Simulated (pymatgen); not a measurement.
# Neutron powder lines of LuSb

LuSb is cubic, space group Fm3̄m (No. 225). The neutron powder pattern was calculated from the crystal structure from 5° to 80° for neutrons of 1.225 Å (kinematic theory, the nuclei alone scatter, the atoms at rest). Lines under 1 % of the strongest are left out. Each line is drawn as a peak 0.30° wide.

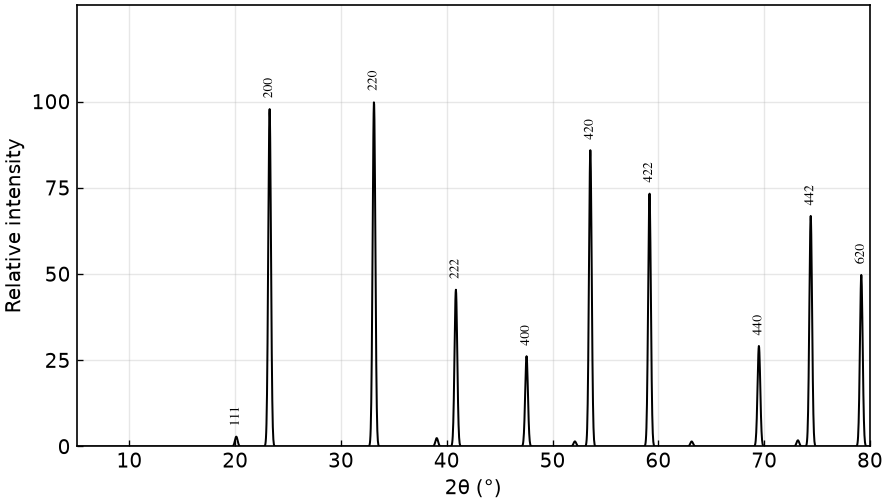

**What d belongs to the highest line, at 2θ = 33.12°?** d = λ / (2 sin θ) = 1.2250 / (2 × sin 16.560°) = 2.149 Å; the planes are (220).

**Where would the line at 74.40° stand with neutrons of 1.54 Å?** The spacing stays at 1.013 Å, so sin θ = 1.54 / (2 × 1.013) = 0.7601 and 2θ = 98.9°.

**The line at 74.40° is (442). How long is the edge of the cubic cell?** a = d√36 = 1.013 × 6.000 = 6.08 Å.

Measured cost: 1.9 s on 1 thread of Arm Neoverse V1, shared host (pymatgen, neutron powder pattern, LuSb).
